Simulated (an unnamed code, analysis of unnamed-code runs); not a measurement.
## The vacancy V_O (F centre) in Li2O (Fm-3m) at charge 0

Aim: the structure, spin and electronic states of V_O (F centre) in Li2O (Fm-3m) with charge 0. The model is a cell of 135 host atoms with 1 O taken out.

Method: plane-wave PAW DFT, LDA; relaxation and single points of a defect supercell, in the unnamed code.

### Step 1. Set-up

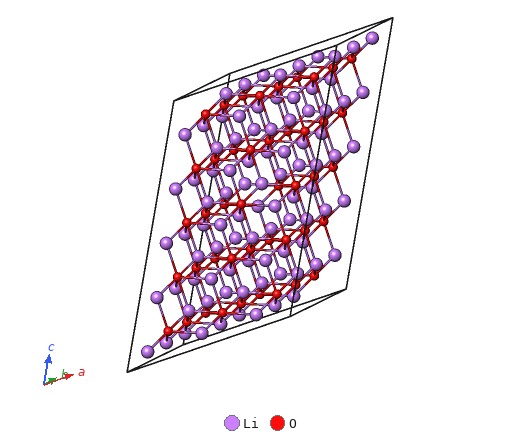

The cell as given, slightly off an axis (lithium purple, oxygen red).

The cell holds 134 atoms: 90 Li and 44 O. Cell: a = 9.533 Å, b = 9.533 Å, c = 15.888 Å, α = 60.0°, β = 60.0°, γ = 60.0°. It derives from Li2O (space group Fm-3m). Nearest the centre at fractional (0.333, 0.667, 0.600): Li37 at 1.95 Å, Li71 at 1.95 Å, Li22 at 1.95 Å, Li67 at 1.95 Å, Li86 at 1.95 Å, Li83 at 1.95 Å, Li25 at 1.95 Å, Li41 at 1.95 Å.

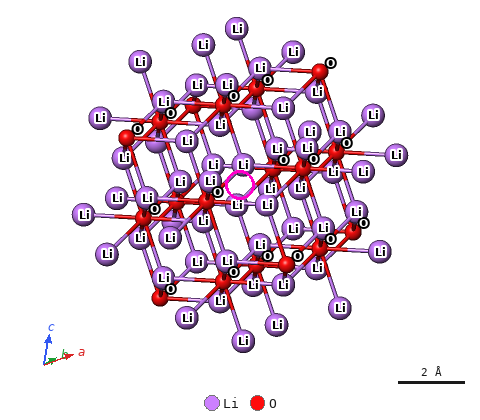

The atoms within 5 Å of the centre. A ring marks the centre wherever it is empty.

The host's dielectric constants go in as inputs: 2.93 for the electrons alone, 6.74 with the ions, computed on the host (DFPT, PBEsol, on the LDA cell), and a cell off the functional's own equilibrium shifts the ionic part.

The cell's shortest repeat is 9.5 Å.

### Step 2. Relaxing the atoms, LDA

Each atom starts 0.05 Å or so off its site in a random direction: a symmetric start keeps its symmetry, and would miss off-centre moves and Jahn–Teller distortions. Forces are taken at the zone centre alone.

q0.relax_smeared/input.yaml

```yaml
crystal:
  lattice:
    - [0.0, 2.24695394, 2.24695394]
    - [2.24695394, 0.0, 2.24695394]
    - [2.24695394, 2.24695394, 0.0]
  atoms:
    - { symbol: Li, position: [0.75, 0.75, 0.75] }
    - { symbol: Li, position: [0.25, 0.25, 0.25] }
    - { symbol: O, position: [0.0, 0.0, 0.0] }
  supercell: [3, 3, 5]
  defects: [{ vacancy: 86 }]
basis:
  ecutwfc: 420
  xc_grid: 2
hamiltonian:
  xc: lda
kpoints:
  mp_grid: { grid: [1, 1, 1] }
scf:
  occupations: { method: fermi_dirac, width: 0.01 }
  max_iter: 100
output:
  forces: true
  charged_corrections: { epsilon: 2.93, static_epsilon: 6.74 }
relax:
  f_tol: 0.01
  max_steps: 80
  random_displacement: { amplitude: 0.05, seed: 8 }
checkpoint:
  write: "../q0.relax_smeared.run"
  compress: false
  write_wavefunctions: true
  write_every: 100000
```

Started as:

```sh
$ dft run input.yaml --threads 4 --pin off --max-ram 7536MiB --backend cpu --events-out ev --progress --plain --runs-dir out
```

Numbers of over 12 decimals in the logs are rounded to 6 here.

Log:

```text
[... repeated set-up lines and file paths are left out, and long positions are rounded to six places ...]
Engine: dft, x86_64-unknown-linux-gnu
Pseudopotentials: kind: paw
Pseudopotential: Li, paw, valence charge 3, recommended cutoff 420 eV (normal), Li.paw
Pseudopotential: O, paw, valence charge 6, recommended cutoff 420 eV (normal), O.paw
Functional definition: SPW92
  exchange = slater_x
  correlation = pw_c
Crystal: 134 atoms, lattice volume = 1020.998 Å³
Basis set: ecut = 420 eV, 19973 PW (Γ), exchange–correlation on 128×128×216 points (8 copies of the dense FFT grid, shifted against one another)
Bands: 401, of which v1, the nominal top of the filled ones, is band 267 counted from 1 (266 counted from 0)
Symmetry: 1 space group operations
k-points: 1
Non-local potential: Li, projectors of the file, l = 0: 3, l = 1: 2, l = 2: 1
Non-local potential: O, projectors of the file, l = 0: 2, l = 1: 2, l = 2: 1
PAW form: soft (Blöchl's): semilocal exchange-correlation on the pseudo side does not see the compensation charge
PAW frozen core: O, regenerated for the run's functional, and the local potential with it (the file was generated under x = pbe(κ = 0.804, μ = 0.219515), c = pbe(β = 0.066725))
PAW one-centre angular grid: Li, 110 points (default); XC on 64 Gauss nodes
PAW one-centre angular grid: O, 110 points (default); XC on 64 Gauss nodes
Initial density: superposition of atomic densities (neutral atoms: chi_scale 0, normalization atom), corrected by the library's trained network
Initial wavefunctions: pseudopotential atomic-orbital guess
Functional: x = slater, c = lda
SCF iter   1: F=—  HF=-42726.005437 eV  |F-HF|=—  |Δ(HF+E_count)|=         —  Δρ=1.63e-2  dr2=2.48e0  ethr=1.77e-3  ⟨swp⟩=5.0  Hψ=1565  notcnv=0  defer=92
preconditioner: auto → Resta (q_TF=auto, 2.449 Å⁻¹)  ε∞=3.0  [insulator: Δε(μ)=3.236 eV  Ē_g=15.346 eV  σ=0.010 eV  W_gap=1.00  n_scr=262 (ndim 8)  ℏωp=21.9 eV  f_vac=0.000  D(μ)=0.00/eV (n_scr^D=0)  ε∞_Penn≈3.0]
SCF iter   2: F=—  HF=-42725.044317 eV  |F-HF|=—  |Δ(HF+E_count)|=   9.61e-1  Δρ=5.78e-3  dr2=3.83e-1  ethr=4.64e-4  ⟨swp⟩=3.0  Hψ=655  notcnv=0  defer=128
SCF iter   3: F=—  HF=-42724.864802 eV  |F-HF|=—  |Δ(HF+E_count)|=   1.80e-1  Δρ=1.16e-3  dr2=2.87e-2  ethr=7.18e-5  ⟨swp⟩=2.0  Hψ=546  notcnv=0  defer=128
SCF iter   4: F=—  HF=-42724.856271 eV  |F-HF|=—  |Δ(HF+E_count)|=   8.53e-3  Δρ=2.92e-4  dr2=4.05e-3  ethr=5.38e-6  ⟨swp⟩=2.0  Hψ=469  notcnv=0  defer=128
SCF iter   5: F=—  HF=-42724.854920 eV  |F-HF|=—  |Δ(HF+E_count)|=   1.35e-3  Δρ=1.09e-4  dr2=4.70e-4  ethr=7.58e-7  ⟨swp⟩=2.0  Hψ=375  notcnv=0  defer=128
SCF iter   6: F=—  HF=-42724.855378 eV  |F-HF|=—  |Δ(HF+E_count)|=   4.58e-4  Δρ=5.12e-5  dr2=2.52e-5  ethr=8.80e-8  ⟨swp⟩=2.0  Hψ=446  notcnv=0  defer=128
SCF iter   7: F=—  HF=-42724.855371 eV  |F-HF|=—  |Δ(HF+E_count)|=   7.25e-6  Δρ=1.46e-5  dr2=2.63e-6  ethr=4.73e-9  ⟨swp⟩=2.0  Hψ=576  notcnv=0  defer=128
SCF iter   8: F=-42724.855370 eV  HF=-42724.855370 eV  |F-HF|=1.34e-7  |Δ(HF+E_count)|=   6.25e-7  Δρ=3.88e-6  dr2=1.76e-7  ethr=4.68e-10  ⟨swp⟩=3.0  Hψ=805  notcnv=0
SCF 1 converged in 8 iterations: F = -42724.855370 eV  dr2 = 1.76e-7
  greatest PAW one-centre occupation: 1.001 electrons in one spin orbital (limit 2), on the Li atom at site 96 (counted from 0), in its partial waves of l = 0
relax step   1: F+E_penalty+E_count = -42724.85537004 eV  Δ(F+E_penalty+E_count) = +0.000e0 eV  max|allowed force component| = 7.507e-1 eV/Å  Δτ_max = 0.0000 Å  (8 SCF iters, dr2 threshold 2.50e-6 eV, accepted)
[... the SCF cycles and remarks between the steps are left out from here to the last step ...]
relax step   2: F+E_penalty+E_count = -42725.72398386 eV  Δ(F+E_penalty+E_count) = -8.686e-1 eV  max|allowed force component| = 5.055e-1 eV/Å  Δτ_max = 0.0545 Å  (6 SCF iters, dr2 threshold 3.52e-5 eV, accepted)
relax step   3: F+E_penalty+E_count = -42726.32849601 eV  Δ(F+E_penalty+E_count) = -6.045e-1 eV  max|allowed force component| = 1.547e-2 eV/Å  Δτ_max = 0.0655 Å  (6 SCF iters, dr2 threshold 1.60e-5 eV, accepted)
relax step   4: F+E_penalty+E_count = -42726.32849812 eV  Δ(F+E_penalty+E_count) = -2.110e-6 eV  max|allowed force component| = 1.548e-2 eV/Å  Δτ_max = 0.0000 Å  (6 SCF iters, accepted)
SCF iter   1: F=—  HF=-42726.328680 eV  |F-HF|=—  |Δ(HF+E_count)|=         —  Δρ=1.92e-4  dr2=2.56e-4  ethr=9.93e-7  ⟨swp⟩=5.0  Hψ=818  notcnv=0  defer=128
SCF iter   2: F=—  HF=-42726.328655 eV  |F-HF|=—  |Δ(HF+E_count)|=   2.50e-5  Δρ=9.84e-5  dr2=7.21e-5  ethr=4.80e-8  ⟨swp⟩=1.0  Hψ=462  notcnv=0  defer=128
SCF iter   3: F=—  HF=-42726.329253 eV  |F-HF|=—  |Δ(HF+E_count)|=   5.98e-4  Δρ=1.34e-5  dr2=2.02e-6  ethr=1.35e-8  ⟨swp⟩=2.0  Hψ=405  notcnv=0  defer=128
SCF iter   4: F=—  HF=-42726.329252 eV  |F-HF|=—  |Δ(HF+E_count)|=   4.51e-7  Δρ=3.77e-6  dr2=2.27e-7  ethr=3.78e-10  ⟨swp⟩=2.0  Hψ=415  notcnv=0  defer=128
iter 5 did not close the SCF: its close was put off for the readings that it lacked (scf_convergence_deferred on its scf_iter line)
SCF iter   5: F=-42726.329252 eV  HF=-42726.329252 eV  |F-HF|=1.61e-8  |Δ(HF+E_count)|=   5.97e-8  Δρ=1.23e-6  dr2=2.13e-8  ethr=4.24e-11  ⟨swp⟩=2.0  Hψ=406  notcnv=0  defer=128
SCF iter   6: F=-42726.329252 eV  HF=-42726.329252 eV  |F-HF|=2.23e-9  |Δ(HF+E_count)|=   6.38e-9  Δρ=4.17e-7  dr2=2.66e-9  ethr=4.00e-12  ⟨swp⟩=1.0  Hψ=854  notcnv=0
SCF 5 converged in 6 iterations: F = -42726.329252 eV  dr2 = 2.66e-9
relax step   5: F+E_penalty+E_count = -42726.32925210 eV  Δ(F+E_penalty+E_count) = -7.540e-4 eV  max|allowed force component| = 7.753e-3 eV/Å  Δτ_max = 0.0036 Å  (6 SCF iters, accepted)
NSCF: frozen V_eff on 1 k-points
the band table was solved once a step of the walk had ended and its energy, with any forces and stress, was formed, with the checks that follow a solve (1778 applications of the Hamiltonian). They found nothing against the state; [...]
SCF converged after 6 iterations
Free energy (F): -42726.329252 eV
Harris-Foulkes:  -42726.329252 eV  (|F-HF|=2.23e-9)
Internal energy: -42726.329252 eV  (E = F + TS)
E sigma→0 (E₀):  -42726.329252 eV
Fermi energy:    7.268789 eV
--- Per-component energies (eV) ---
  E_band       = -7500.163471
  E_kinetic    = 9869.894831
  E_local      = -24804.785741  (includes V_loc(G=0)·N_el)
  E_nonlocal   = -745.714412
  E_hartree    = 8173.601924
  E_xc         = -4259.649028
  E_vxc        = -5498.071446  (∫ρ·V_xc dr)
  E_paw        = -8158.044831  (= ΣΔE_a)
  E_vpaw       = -2668.802987  (= ΣTr[D̂ρ^β])
  E_aug_tail   = 0.112205  (compensation charges beyond the density's cutoff)
  E_ewald      = -22806.008746
  E_core_change = 4.264545  (= ΣΔE_core)
  E_smearing   = -0.000000  (= −TS)
  E_closure    = 0.000000  (closes the sum)
  Σ components = -42726.329252   (vs F -42726.329252, Δ=0.00e0)
--- Forces (eV/Å), atoms counted from 1 ---
  atom   1  Li    -0.00139043     0.00135119    -0.00106030
  atom   2  Li    -0.00290044    -0.00145717     0.00294499
  [... 19 atoms left out ...]
  atom  22  Li     0.00054323     0.00225282    -0.00038508
  [... 2 atoms left out ...]
  atom  25  Li     0.00295911     0.00217077    -0.00158048
  [... 11 atoms left out ...]
  atom  37  Li     0.00311747    -0.00195164    -0.00092430
  [... 3 atoms left out ...]
  atom  41  Li    -0.00039365     0.00013746     0.00070131
  [... 25 atoms left out ...]
  atom  67  Li    -0.00030679     0.00091446     0.00299932
  [... 3 atoms left out ...]
  atom  71  Li     0.00246423    -0.00079268     0.00217606
  [... 11 atoms left out ...]
  atom  83  Li     0.00528376     0.00178965    -0.00282441
  [... 2 atoms left out ...]
  atom  86  Li    -0.00386811    -0.00380945    -0.00440791
  [... 29 atoms left out ...]
  atom 116  O     -0.00419257     0.00084366     0.00243745
  [... 11 atoms left out ...]
  atom 128  O     -0.00428774    -0.00058830     0.00308646
  [... 6 atoms left out ...]
  max |Σ_I F_I| component: 8.07e-6 eV/Å
--- Band table (eV) ---
  k-point 0: bands = ["-38.6653", "-38.6195", "-38.6062", "-38.5556", [... 393 left out ...] "16.6453", "16.6652", "16.6770", "16.6785"]
--- Relaxed structure (5 steps of the walk, 5 accepted, 0 SCFs on fresh bases) ---
  F+E_penalty+E_count = -42726.32925210 eV   max|allowed force component| = 7.753e-3 eV/Å
  atoms:
    - { symbol: Li, position: [0.250588, 0.249918, 0.149534] }
    - { symbol: Li, position: [0.083982, 0.082864, 0.049537] }
    [... 19 atoms left out ...]
    - { symbol: Li, position: [0.247081, 0.579493, 0.547310] }
    [... 2 atoms left out ...]
    - { symbol: Li, position: [0.247245, 0.579500, 0.755823] }
    [... 11 atoms left out ...]
    - { symbol: Li, position: [0.247294, 0.926988, 0.547326] }
    [... 3 atoms left out ...]
    - { symbol: Li, position: [0.072961, 0.753275, 0.651890] }
    [... 25 atoms left out ...]
    - { symbol: Li, position: [0.594562, 0.579491, 0.547431] }
    [... 3 atoms left out ...]
    - { symbol: Li, position: [0.420852, 0.405189, 0.651920] }
    [... 11 atoms left out ...]
    - { symbol: Li, position: [0.421021, 0.753228, 0.443037] }
    [... 2 atoms left out ...]
    - { symbol: Li, position: [0.420934, 0.753489, 0.651962] }
    [... 29 atoms left out ...]
    - { symbol: O, position: [0.668955, 0.331334, 0.599607] }
    [... 11 atoms left out ...]
    - { symbol: O, position: [0.669404, 0.666485, 0.398156] }
    [... 6 atoms left out ...]
```

Elapsed: 24 s, on 4 threads of Intel Xeon 6975P-C (Granite Rapids), shared host; peak memory 1.5 GiB; 85 s of CPU time.

The steps of the relaxation:

| step | energy less that of the first step (eV) | largest force component (eV/Å) |
| --- | --- | --- |
| 1 | 0.0000 | 0.7507 |
| 2 | -0.8686 | 0.5055 |
| 3 | -1.4731 | 0.0155 |
| 4 | -1.4731 | 0.0155 |
| 5 | -1.4739 | 0.0078 |

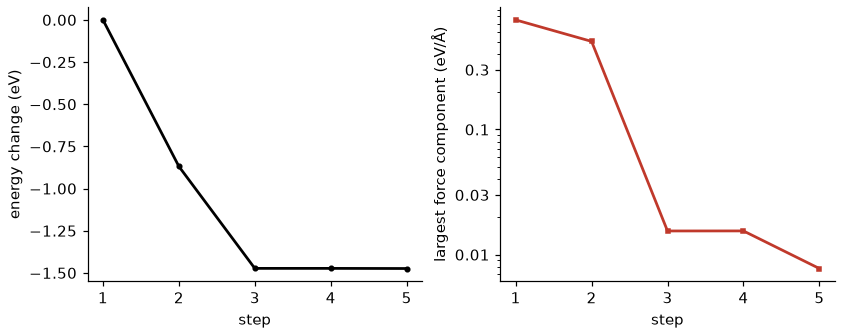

Energy and largest force along the relaxation.

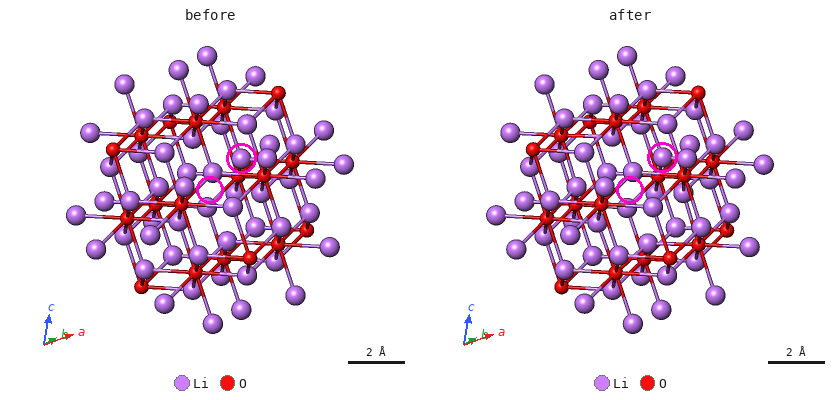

Before and after: the atoms that start within 5 Å of the centre. Li86, which moves most, is ringed if it is among them. A ring with no atom in it marks the empty centre.

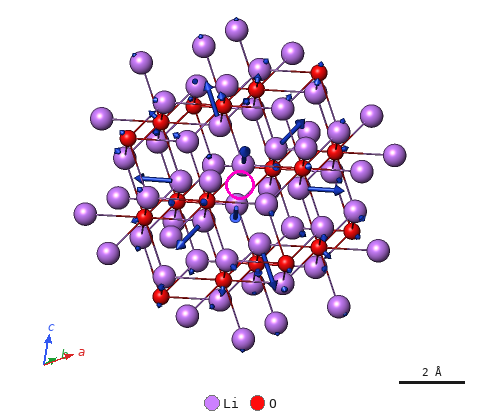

Displacements in the relaxation from the typed sites near the centre, exaggerated, the mean shift taken out; the longest in the cell stands for 0.09 Å. A ring marks the centre wherever it is empty.

The atoms that moved most (Å, from the sites as typed, ahead of the random displacement, the mean shift of all atoms taken out):

| atom | dx | dy | dz | length |
| --- | --- | --- | --- | --- |
| Li86 | 0.052 | 0.051 | 0.050 | 0.089 |
| Li71 | -0.049 | 0.050 | -0.051 | 0.087 |
| Li41 | 0.050 | -0.048 | -0.050 | 0.086 |
| Li83 | -0.050 | -0.049 | 0.049 | 0.085 |
| Li22 | -0.049 | -0.050 | -0.048 | 0.085 |
| Li37 | 0.046 | -0.048 | 0.049 | 0.083 |
| Li67 | -0.048 | 0.047 | 0.048 | 0.083 |
| Li25 | 0.046 | 0.047 | -0.046 | 0.081 |

The largest force component ends at 0.0078 eV/Å, within the tolerance of 0.01 eV/Å. The energy fell by 1.47 eV, counted from the randomly displaced start.

The atoms nearest to the centre after the run:

```csv
atom,distance (Å)
Li25,2.021
Li37,2.026
Li41,2.027
Li86,2.032
Li67,2.033
Li22,2.033
Li71,2.035
Li83,2.036
```

(Continued in part 2 of 2.)

[Logs are printed without paths, hosts, clocks, repeated set-up lines and the standing remarks that a program may print on its own settings, such as how far it seeks lower states.]

[Hosts, paths, dates, database ids (printed as entryN), source tags and the programs' standing remarks are cut or masked in the printed files.]

[A defect's name tells the site on which it was built; relaxed atoms can leave that site.]

[For some hosts the program warned that the k-mesh of the response run may be too coarse for force constants and the static dielectric constant; such warnings are not shown here.]
